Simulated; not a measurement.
# Charge states of Cu_Si in SiC

Cu on a Si site (Cu_Si) in SiC (P6₃mc), in a supercell of 108 atoms, by r²SCAN. Formation energies are given with chemical potentials of the pure elements. For Si that is the Si-rich limit. Other conditions shift all charge states alike, by an amount that depends on the compounds of Cu too. The solid line is the lowest formation energy, dotted lines continue each charge state, and the slope is the charge.

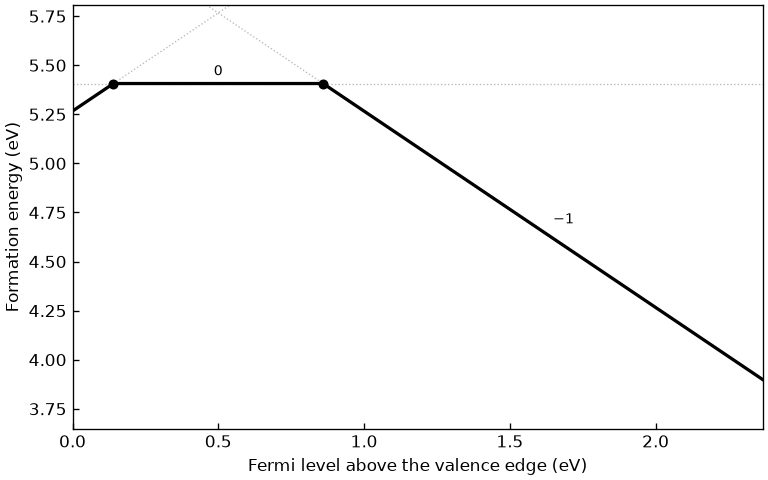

As the Fermi level rises through the gap, the lowest state goes +1 → 0 → −1. The transition levels are ε(+1/0) = 0.14 eV and ε(0/−1) = 0.86 eV above the valence edge. ε(+1/0) lies so close to a band edge that a cell of 108 atoms can't tell it from a shallow level.

| charge state | formation energy at the valence edge (eV) | at the conduction edge (eV) |
| --- | --- | --- |
| +1 | 5.27 | 7.63 |
| 0 | 5.41 | 5.41 |
| −1 | 6.27 | 3.90 |

Charge states from +1 to −1 were run. The corrections for finite cell size reach 0.15 eV. The gap is 2.37 eV in r²SCAN, as a rule still less than the measured one. Cu is taken from the pure element. If one of its compounds is more stable under these conditions, the defect costs more, by the same amount in every charge state.

Values given without a source come from calculations.

Measured cost of this study's runs, whether or not they are used above, all on 4 threads of Arm Neoverse V2, shared host:

| run | level | formula | atoms | charge | k-mesh | cutoff | runs | wall time |
| --- | --- | --- | --- | --- | --- | --- | --- | --- |
| relaxation of atoms | r2SCAN | CuSi53C54 | 108 | -1 | 1×1×1 | 500 eV | 1 | 10 min |
| relaxation of atoms | r2SCAN, spin-polarised | CuSi53C54 | 108 | -1 | 1×1×1 | 500 eV | 1 | 8.5 min |
| relaxation of atoms | r2SCAN, spin-polarised | CuSi53C54 | 108 | 0 | 1×1×1 | 500 eV | 1 | 8.6 min |
| relaxation of atoms | r2SCAN | CuSi53C54 | 108 | +1 | 1×1×1 | 500 eV | 1 | 4.6 min |
| relaxation of atoms | r2SCAN, spin-polarised | CuSi53C54 | 108 | +1 | 1×1×1 | 500 eV | 1 | 8.4 min |
| relaxation of atoms and bands | r2SCAN | SiC | 12 | 0 | 3×3×1 | 500 eV | 1 | 58 s |
| SCF, from a saved state | r2SCAN | CuSi53C54 | 108 | -1 | 2×2×2 | 500 eV | 1 | 4.6 min |
| SCF, from a saved state | r2SCAN, spin-polarised | CuSi53C54 | 108 | 0 | 2×2×2 | 500 eV | 4 | 12 to 16 min each |
| SCF and fields at the nuclei, from a saved state | r2SCAN, spin-polarised | CuSi53C54 | 108 | -1 | 2×2×2 | 500 eV | 1 | 11 min |
| SCF and fields at the nuclei, from a saved state | r2SCAN, spin-polarised | CuSi53C54 | 108 | 0 | 2×2×2 | 500 eV | 1 | 11 min |
| SCF, from a saved state | r2SCAN | CuSi53C54 | 108 | +1 | 2×2×2 | 500 eV | 1 | 4 min |
| SCF and fields at the nuclei, from a saved state | r2SCAN, spin-polarised | CuSi53C54 | 108 | +1 | 2×2×2 | 500 eV | 1 | 9.3 min |
| SCF and bands | r2SCAN | SiC | 12 | 0 | 6×6×2 | 500 eV | 1 | 68 s |
| place-levels (post-processing) | r2SCAN | CuSi53C54 | 108 | 0 | – | – | 1 | 0.81 s |

Each time is that of one step. Some steps read the files of earlier runs, which need not all be listed here.
